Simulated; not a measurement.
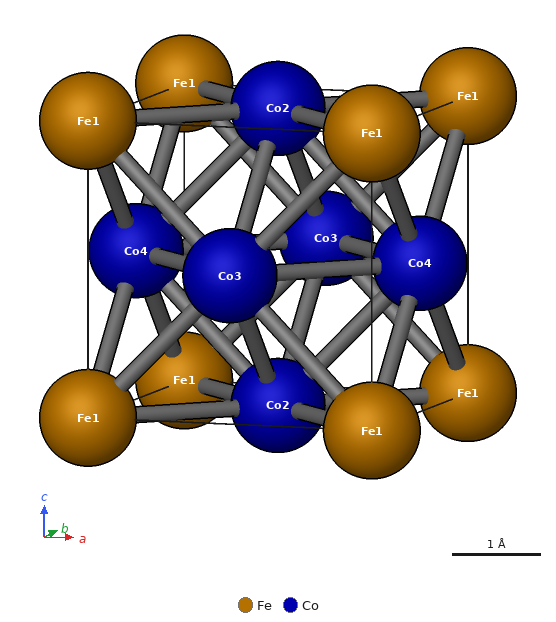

Figure 1. The starting structure (ball-and-stick view of the cell of the calculation, seen slightly off an axis; atoms are numbered from 1 in the order of the input). An atom can appear more than once, as a periodic image.

**FeCo3: geometry relaxation (part 1 of 2)**

System: FeCo3 (Pm-3m, 4 atoms in the cell).
Method: DFT LDA, scalar-relativistic, plane waves, PAW, spin-polarised.

The structure derives from a Materials Project entry. It belongs to a series of runs on one base structure; here: cell and atoms relaxed tightly for response. Figures and captions count atoms from 1; the log counts them from 0 in places.

The input
```yaml
crystal:
  lattice:
    - [3.4358145818, 0.0, 0.0]
    - [0.0, 3.4358145818, 0.0]
    - [0.0, 0.0, 3.4358145818]
  atoms:
    - { symbol: Fe, position: [0.0, 0.0, 0.0], spin: 2.43 }
    - { symbol: Co, position: [0.5, 0.5, 0.0], spin: 1.61 }
    - { symbol: Co, position: [0.5, 0.0, 0.5], spin: 1.61 }
    - { symbol: Co, position: [0.0, 0.5, 0.5], spin: 1.61 }
basis:
  ecutwfc: 420
kpoints:
  mp_grid: { grid: [12, 12, 12] }
hamiltonian:
  xc: lda
scf:
  occupations: { method: gaussian, width: 0.2 }
output:
  forces: true
  stress: true
  eigenvalues: true
  populations: true
magnetization:
  spin_polarized: true
relax:
  adjacent_minimum: "off"
  f_tol: 0.001
  max_steps: 60
  cell: { stress_tol: 0.01 }
```

Launched with:
```bash
dft run input.yaml --threads 2 --pin off --max-ram 6144MiB --backend cpu --events-out ev --progress --plain --runs-dir out
```

Log
```
Engine: dft, x86_64-unknown-linux-gnu
Pseudopotentials: kind: paw
Pseudopotential: Fe, paw, valence charge 16, recommended cutoff 420 eV (normal), Fe.paw
Pseudopotential: Co, paw, valence charge 17, recommended cutoff 420 eV (normal), Co.paw
Functional definition: SPW92
  exchange = slater_x
  correlation = pw_c
Crystal: 4 atoms, lattice volume = 40.559 Å³
Basis set: ecut = 420 eV, 751 PW (Γ)
Bands: 45, of which v1, the nominal top of the filled ones, is band 34 counted from 1 (33 counted from 0)
Symmetry: 48 space group operations
Space group: Pm-3m (ITA 221), of the structure as read, at distance tolerance 3.4e-5 Å
Magnetic group: BNS 221.92 (UNI 1594), of the structure as read, at distance tolerance 3.4e-5 Å
k-points: 84 of 1728
Non-local potential: Fe, projectors of the file, l = 0: 3, l = 1: 2, l = 2: 3, l = 3: 1
Non-local potential: Co, projectors of the file, l = 0: 3, l = 1: 2, l = 2: 3, l = 3: 1
PAW form: soft (Blöchl's): semilocal exchange-correlation on the pseudo side does not see the compensation charge
PAW frozen core: Fe, regenerated for the run's functional, and the local potential with it (the file was generated under x = pbe(κ = 0.804, μ = 0.2195149727645171), c = pbe(β = 0.06672455060314922))
PAW frozen core: Co, regenerated for the run's functional, and the local potential with it (the file was generated under x = pbe(κ = 0.804, μ = 0.2195149727645171), c = pbe(β = 0.06672455060314922))
PAW one-centre angular grid: Fe, 590 points (default); XC on 64 Gauss nodes
PAW one-centre angular grid: Co, 590 points (default); XC on 64 Gauss nodes
Initial density: superposition of atomic densities (chi_scale 0.1, normalization cell)
Starting moments: Σ|m| = 7.26 μB on 4 of 4 sites
Initial wavefunctions: pseudopotential atomic-orbital guess
Functional: x = slater, c = lda
SCF iter   1: F=—  HF=-19607.386534 eV  |F-HF|=—  |Δ(HF+E_count)|=         —  Δρ=9.89e-2 (↑8.05e-2 ↓9.89e-2)  dr2=7.22e0  dr2_m=1.39e-1  M=6.365 μB ∫|m|=6.508 μB  β_m=0.30  ethr=3.10e-3  ⟨swp⟩=5.2  Hψ=23701  notcnv=0  defer=45
Mixer restart at iter 1: flushing history
preconditioner: auto → Kerker (q_TF=auto, 2.966 Å⁻¹)  [metal: Δε(μ)=0.010 eV  Ē_g=8.753 eV  σ=0.200 eV  W_gap=0.03  n_scr=18 (ndim 8)  ℏωp=34.5 eV  f_vac=0.000  D(μ)=6.63/eV (n_scr^D=92)]
spin=Collinear: Kerker preconditioning applied to the charge; magnetization (m = ρ↑ − ρ↓) channel mixes plain (no charge-response kernel on spin).
SCF iter   2: F=—  HF=-19604.955955 eV  |F-HF|=—  |Δ(HF+E_count)|=    2.43e0  Δρ=3.98e-2 (↑1.40e-2 ↓3.98e-2)  dr2=5.96e-1  dr2_m=1.42e-1  M=6.547 μB ∫|m|=6.714 μB  β_m=0.35  ethr=3.10e-3  ⟨swp⟩=2.3  Hψ=13130  notcnv=0  defer=610
SCF iter   3: F=—  HF=-19606.299291 eV  |F-HF|=—  |Δ(HF+E_count)|=    1.34e0  Δρ=1.86e-2 (↑1.86e-2 ↓1.27e-2)  dr2=3.34e-2  dr2_m=7.11e-2  M=6.568 μB ∫|m|=6.773 μB  β_m=0.58  ethr=8.89e-4  ⟨swp⟩=1.8  Hψ=8655  notcnv=0  defer=609
SCF iter   4: F=—  HF=-19607.831732 eV  |F-HF|=—  |Δ(HF+E_count)|=         —  Δρ=1.84e-2 (↑1.22e-2 ↓1.84e-2)  dr2=2.03e-1  dr2_m=1.17e-2  M=6.372 μB ∫|m|=6.623 μB  β_m=0.58  ethr=4.98e-5  ⟨swp⟩=2.0  Hψ=14650  notcnv=0  defer=610
Mixer restart at iter 4: flushing history
SCF iter   5: F=—  HF=-19608.118081 eV  |F-HF|=—  |Δ(HF+E_count)|=   2.86e-1  Δρ=9.57e-3 (↑9.57e-3 ↓8.67e-3)  dr2=1.37e-2  dr2_m=2.51e-2  M=6.205 μB ∫|m|=6.468 μB  β_m=0.62  ethr=4.98e-5  ⟨swp⟩=2.0  Hψ=14832  notcnv=0  defer=604
SCF iter   6: F=—  HF=-19608.160988 eV  |F-HF|=—  |Δ(HF+E_count)|=   4.29e-2  Δρ=9.69e-3 (↑3.83e-3 ↓9.69e-3)  dr2=5.09e-2  dr2_m=4.44e-3  M=6.194 μB ∫|m|=6.464 μB  β_m=0.58  ethr=2.04e-5  ⟨swp⟩=2.0  Hψ=14590  notcnv=0  defer=596
SCF iter   7: F=—  HF=-19608.173705 eV  |F-HF|=—  |Δ(HF+E_count)|=   1.27e-2  Δρ=5.88e-3 (↑5.88e-3 ↓3.65e-3)  dr2=1.40e-2  dr2_m=2.42e-3  M=6.060 μB ∫|m|=6.335 μB  β_m=0.72  ethr=2.04e-5  ⟨swp⟩=2.0  Hψ=14489  notcnv=0  defer=583
SCF iter   8: F=—  HF=-19608.177626 eV  |F-HF|=—  |Δ(HF+E_count)|=   3.92e-3  Δρ=7.09e-3 (↑7.09e-3 ↓2.19e-3)  dr2=9.49e-3  dr2_m=5.58e-3  M=6.003 μB ∫|m|=6.275 μB  β_m=0.86  ethr=2.04e-5  ⟨swp⟩=2.0  Hψ=10086  notcnv=0  defer=582
SCF iter   9: F=—  HF=-19608.175636 eV  |F-HF|=—  |Δ(HF+E_count)|=   1.99e-3  Δρ=1.13e-3 (↑1.13e-3 ↓7.92e-4)  dr2=1.04e-3  dr2_m=3.38e-5  M=6.055 μB ∫|m|=6.325 μB  β_m=0.75  ethr=1.42e-5  ⟨swp⟩=2.0  Hψ=10249  notcnv=0  defer=595
SCF iter  10: F=—  HF=-19608.175529 eV  |F-HF|=—  |Δ(HF+E_count)|=   1.07e-4  Δρ=1.67e-4 (↑1.14e-4 ↓1.67e-4)  dr2=1.48e-5  dr2_m=7.02e-7  M=6.043 μB ∫|m|=6.314 μB  β_m=0.88  ethr=1.56e-6  ⟨swp⟩=2.6  Hψ=12585  notcnv=0  defer=596
SCF iter  11: F=—  HF=-19608.175539 eV  |F-HF|=—  |Δ(HF+E_count)|=   9.61e-6  Δρ=3.57e-4 (↑3.57e-4 ↓1.85e-4)  dr2=2.14e-5  dr2_m=2.25e-5  M=6.035 μB ∫|m|=6.306 μB  β_m=0.88  ethr=2.21e-8  ⟨swp⟩=2.0  Hψ=12806  notcnv=0  defer=595
SCF iter  12: F=—  HF=-19608.175537 eV  |F-HF|=—  |Δ(HF+E_count)|=   1.97e-6  Δρ=8.68e-5 (↑8.68e-5 ↓3.51e-5)  dr2=3.02e-6  dr2_m=6.91e-7  M=6.036 μB ∫|m|=6.307 μB  β_m=0.94  ethr=2.21e-8  ⟨swp⟩=2.1  Hψ=9831  notcnv=0  defer=595
SCF iter  13: F=—  HF=-19608.175537 eV  |F-HF|=—  |Δ(HF+E_count)|=   6.74e-7  Δρ=3.21e-5 (↑3.21e-5 ↓9.90e-6)  dr2=3.20e-7  dr2_m=8.55e-8  M=6.037 μB ∫|m|=6.308 μB  β_m=0.97  ethr=4.51e-9  ⟨swp⟩=2.0  Hψ=9761  notcnv=0  defer=595
SCF iter  14: F=—  HF=-19608.175537 eV  |F-HF|=—  |Δ(HF+E_count)|=   2.33e-8  Δρ=5.36e-6 (↑4.77e-6 ↓5.36e-6)  dr2=4.68e-10  dr2_m=9.34e-9  M=6.038 μB ∫|m|=6.308 μB  β_m=0.98  ethr=4.77e-10  ⟨swp⟩=2.1  Hψ=10264  notcnv=0  defer=595
SCF iter  15: F=-19608.175537 eV  HF=-19608.175537 eV  |F-HF|=4.11e-8  |Δ(HF+E_count)|=   1.68e-9  Δρ=7.75e-6 (↑3.27e-6 ↓7.75e-6)  dr2=4.38e-8  dr2_m=2.24e-9  M=6.038 μB ∫|m|=6.308 μB  ethr=1.00e-12  ⟨swp⟩=5.7  Hψ=28891  notcnv=0
SCF 1 converged in 15 iterations: F = -19608.175537 eV  dr2 = 4.38e-8
  greatest PAW one-centre occupation: 1.003 electrons in one spin orbital (limit 2), on the Fe atom at site 0 (counted from 0), in its partial waves of l = 1
relax step   1: F+E_penalty+E_count = -19608.17553739 eV  Δ(F+E_penalty+E_count) = +0.000e0 eV  max|allowed force component| = 1.112e-28 eV/Å  Δτ_max = 0.0000 Å  P = -1.718 GPa  Ω = 40.559 Å³  (15 SCF iters, dr2 threshold 1.00e-7 eV, accepted)
Crystal: 4 atoms, lattice volume = 40.424 Å³
Initial density: handed on by an earlier stage of this run
Starting moments: Σ|m| = 7.26 μB on 4 of 4 sites; this step starts from the density that it was given
Initial wavefunctions: those handed on with the density
iter 1 solved again at ethr=1.16e-6 eV; its pass at ethr=3.10e-3 eV (dr2=7.79e-4 eV) is discarded
SCF iter   1: F=—  HF=-19608.177541 eV  |F-HF|=—  |Δ(HF+E_count)|=         —  Δρ=4.32e-3 (↑4.32e-3 ↓2.62e-3)  dr2=8.58e-4  dr2_m=4.39e-3  M=5.951 μB ∫|m|=6.219 μB  β_m=0.65  ethr=1.16e-6  ⟨swp⟩=2.1  Hψ=29163  notcnv=0
preconditioner: auto → none  [metal: Δε(μ)=0.005 eV  Ē_g=9.009 eV  σ=0.200 eV  W_gap=0.02  n_scr=6 (ndim 8)  ℏωp=34.6 eV  f_vac=0.000  D(μ)=6.94/eV (n_scr^D=122)]
SCF iter   2: F=—  HF=-19608.177197 eV  |F-HF|=—  |Δ(HF+E_count)|=   3.44e-4  Δρ=1.61e-3 (↑1.61e-3 ↓1.02e-3)  dr2=1.38e-3  dr2_m=4.54e-5  M=5.989 μB ∫|m|=6.256 μB  β_m=0.41  ethr=1.16e-6  ⟨swp⟩=2.0  Hψ=13332  notcnv=0
SCF iter   3: F=—  HF=-19608.177033 eV  |F-HF|=—  |Δ(HF+E_count)|=   1.64e-4  Δρ=1.88e-3 (↑1.88e-3 ↓1.32e-3)  dr2=8.31e-5  dr2_m=9.43e-4  M=5.949 μB ∫|m|=6.217 μB  β_m=0.50  ethr=1.16e-6  ⟨swp⟩=2.0  Hψ=13271  notcnv=0
SCF iter   4: F=—  HF=-19608.176995 eV  |F-HF|=—  |Δ(HF+E_count)|=   3.73e-5  Δρ=5.83e-4 (↑5.83e-4 ↓5.42e-4)  dr2=9.73e-7  dr2_m=1.16e-4  M=5.944 μB ∫|m|=6.211 μB  β_m=0.65  ethr=1.24e-7  ⟨swp⟩=1.6  Hψ=9298  notcnv=0
SCF iter   5: F=—  HF=-19608.177011 eV  |F-HF|=—  |Δ(HF+E_count)|=   1.59e-5  Δρ=1.79e-4 (↑1.79e-4 ↓1.31e-4)  dr2=5.57e-7  dr2_m=8.77e-6  M=5.935 μB ∫|m|=6.201 μB  β_m=0.82  ethr=1.45e-9  ⟨swp⟩=2.2  Hψ=13614  notcnv=0
SCF iter   6: F=—  HF=-19608.177012 eV  |F-HF|=—  |Δ(HF+E_count)|=   2.88e-7  Δρ=6.36e-5 (↑6.36e-5 ↓3.45e-5)  dr2=2.51e-6  dr2_m=1.98e-7  M=5.933 μB ∫|m|=6.199 μB  β_m=0.66  ethr=8.31e-10  ⟨swp⟩=2.0  Hψ=13129  notcnv=0
SCF iter   7: F=—  HF=-19608.177011 eV  |F-HF|=—  |Δ(HF+E_count)|=   2.41e-7  Δρ=2.15e-5 (↑2.15e-5 ↓1.53e-5)  dr2=1.27e-7  dr2_m=7.52e-8  M=5.933 μB ∫|m|=6.199 μB  β_m=0.69  ethr=8.31e-10  ⟨swp⟩=2.0  Hψ=12900  notcnv=0
SCF iter   8: F=—  HF=-19608.177011 eV  |F-HF|=—  |Δ(HF+E_count)|=   4.89e-8  Δρ=8.68e-6 (↑8.45e-6 ↓8.68e-6)  dr2=4.71e-9  dr2_m=2.65e-8  M=5.933 μB ∫|m|=6.199 μB  β_m=0.85  ethr=1.89e-10  ⟨swp⟩=2.0  Hψ=10142  notcnv=0
SCF iter   9: F=—  HF=-19608.177011 eV  |F-HF|=—  |Δ(HF+E_count)|=   4.58e-8  Δρ=6.48e-6 (↑3.48e-6 ↓6.48e-6)  dr2=4.32e-9  dr2_m=8.40e-9  M=5.933 μB ∫|m|=6.199 μB  β_m=0.92  ethr=7.03e-12  ⟨swp⟩=2.6  Hψ=13619  notcnv=0
SCF iter  10: F=-19608.177011 eV  HF=-19608.177011 eV  |F-HF|=2.60e-7  |Δ(HF+E_count)|=   1.90e-8  Δρ=1.89e-5 (↑9.10e-6 ↓1.89e-5)  dr2=2.74e-7  dr2_m=1.80e-8  M=5.933 μB ∫|m|=6.199 μB  ethr=6.45e-12  ⟨swp⟩=1.0  Hψ=21711  notcnv=0
SCF 2 converged in 10 iterations: F = -19608.177011 eV  dr2 = 2.74e-7
[... from here on the iterations of each SCF are left out, up to the last one ...]
relax step   2: F+E_penalty+E_count = -19608.17701123 eV  Δ(F+E_penalty+E_count) = -1.474e-3 eV  max|allowed force component| = 6.534e-29 eV/Å  Δτ_max = 0.0000 Å  P = -1.209 GPa  Ω = 40.424 Å³  energy of the carried Pulay correction = +2.443e-4 eV  (10 SCF iters, dr2 threshold 4.00e-7 eV, accepted)
Crystal: 4 atoms, lattice volume = 40.108 Å³
preconditioner: auto → none  [metal: Δε(μ)=0.003 eV  Ē_g=9.037 eV  σ=0.200 eV  W_gap=0.01  n_scr=6 (ndim 8)  ℏωp=34.7 eV  f_vac=0.000  D(μ)=7.27/eV (n_scr^D=122)]
the search or the solves at the SCF's close seem to have found levels that the self-consistency loop had missed (the run counts 2). By its estimate they hold under 1e-12 electrons; where the run keeps them, the occupations were computed again with them
SCF 3 converged in 12 iterations: F = -19608.178915 eV  dr2 = 1.08e-8
relax step   3: F+E_penalty+E_count = -19608.17891539 eV  Δ(F+E_penalty+E_count) = -1.904e-3 eV  max|allowed force component| = 1.288e-29 eV/Å  Δτ_max = 0.0000 Å  P = -0.178 GPa  Ω = 40.108 Å³  energy of the carried Pulay correction = +8.211e-4 eV  (12 SCF iters, dr2 threshold 4.00e-7 eV, accepted)
Crystal: 4 atoms, lattice volume = 40.053 Å³
preconditioner: auto → none  [metal: Δε(μ)=0.001 eV  Ē_g=9.043 eV  σ=0.200 eV  W_gap=0.00  n_scr=6 (ndim 8)  ℏωp=34.7 eV  f_vac=0.000  D(μ)=7.41/eV (n_scr^D=122)]
SCF 4 converged in 10 iterations: F = -19608.179050 eV  dr2 = 6.10e-9
relax step   4: F+E_penalty+E_count = -19608.17904986 eV  Δ(F+E_penalty+E_count) = -1.345e-4 eV  max|allowed force component| = 2.255e-29 eV/Å  Δτ_max = 0.0000 Å  P = -0.033 GPa  Ω = 40.053 Å³  energy of the carried Pulay correction = +9.202e-4 eV  (10 SCF iters, dr2 threshold 7.92e-8 eV, accepted)
Crystal: 4 atoms, lattice volume = 40.041 Å³
preconditioner: auto → none  [metal: Δε(μ)=0.003 eV  Ē_g=9.048 eV  σ=0.200 eV  W_gap=0.01  n_scr=6 (ndim 8)  ℏωp=34.7 eV  f_vac=0.000  D(μ)=7.44/eV (n_scr^D=122)]
SCF 5 converged in 10 iterations: F = -19608.179074 eV  dr2 = 3.87e-10
relax step   5: F+E_penalty+E_count = -19608.17907428 eV  Δ(F+E_penalty+E_count) = -2.442e-5 eV  max|allowed force component| = 6.995e-29 eV/Å  Δτ_max = 0.0000 Å  P = +0.001 GPa  Ω = 40.041 Å³  energy of the carried Pulay correction = +9.434e-4 eV  (10 SCF iters, dr2 threshold 2.69e-9 eV, accepted)
Initial wavefunctions: pseudopotential atomic-orbital guess (no wavefunctions were taken with the density)
preconditioner: auto → none  [metal: Δε(μ)=0.002 eV  Ē_g=9.048 eV  σ=0.200 eV  W_gap=0.00  n_scr=6 (ndim 8)  ℏωp=34.7 eV  f_vac=0.000  D(μ)=7.45/eV (n_scr^D=122)]
SCF 6 converged in 16 iterations: F = -19608.178206 eV  dr2 = 2.58e-13
relax step   6: F+E_penalty+E_count = -19608.17820581 eV  Δ(F+E_penalty+E_count) = +8.685e-4 eV  max|allowed force component| = 1.788e-28 eV/Å  Δτ_max = 0.0000 Å  P = -0.052 GPa  Ω = 40.041 Å³  stress off target by 5.18e-2 GPa  SCF on the basis re-selected at this cell (its energy is not comparable with the rows above)  (16 SCF iters)
basis re-selected at this cell: Δ(F+E_penalty+E_count) = +8.685e-4 eV, ΔP = -0.052 GPa vs the last step (what re-selecting the basis moved, of the pressure what is left beyond the Pulay correction that the steps carried, after the strain that the cell walked since its last selection, with what the two solves' SCF thresholds leave and, on support functions, any second-order correction that the steps lacked; it is no measure of the basis error at this ecutwfc). This SCF's stress stands 5.18e-2 GPa from its target on what of the cell is left free (relax.cell.stress_tol is 1.00e-2 GPa) and its largest allowed force component is 1.79e-28 eV/Å (relax.f_tol is 1.00e-3 eV/Å): not within both, so this SCF does not close the relaxation
Crystal: 4 atoms, lattice volume = 40.021 Å³
preconditioner: auto → none  [metal: Δε(μ)=0.002 eV  Ē_g=9.051 eV  σ=0.200 eV  W_gap=0.01  n_scr=6 (ndim 8)  ℏωp=34.7 eV  f_vac=0.000  D(μ)=7.46/eV (n_scr^D=122)]
SCF 7 converged in 11 iterations: F = -19608.178245 eV  dr2 = 2.88e-11
relax step   7: F+E_penalty+E_count = -19608.17824503 eV  Δ(F+E_penalty+E_count) = -3.922e-5 eV  max|allowed force component| = 1.183e-29 eV/Å  Δτ_max = 0.0000 Å  P = -0.003 GPa  Ω = 40.021 Å³  energy of the carried Pulay correction = +3.589e-5 eV  (11 SCF iters, dr2 threshold 6.71e-9 eV, accepted)
iter 1 solved again at ethr=1.39e-8 eV; its pass at ethr=3.10e-3 eV (dr2=9.29e-6 eV) is discarded
```

Run time: the LDA cell relaxation behind this (4 atoms in its input) took 95 s of wall time on 2 threads of virtual AMD Turin (Zen 5), with a peak memory of 0.59 GiB. The host was shared with other jobs. The program was a development build.
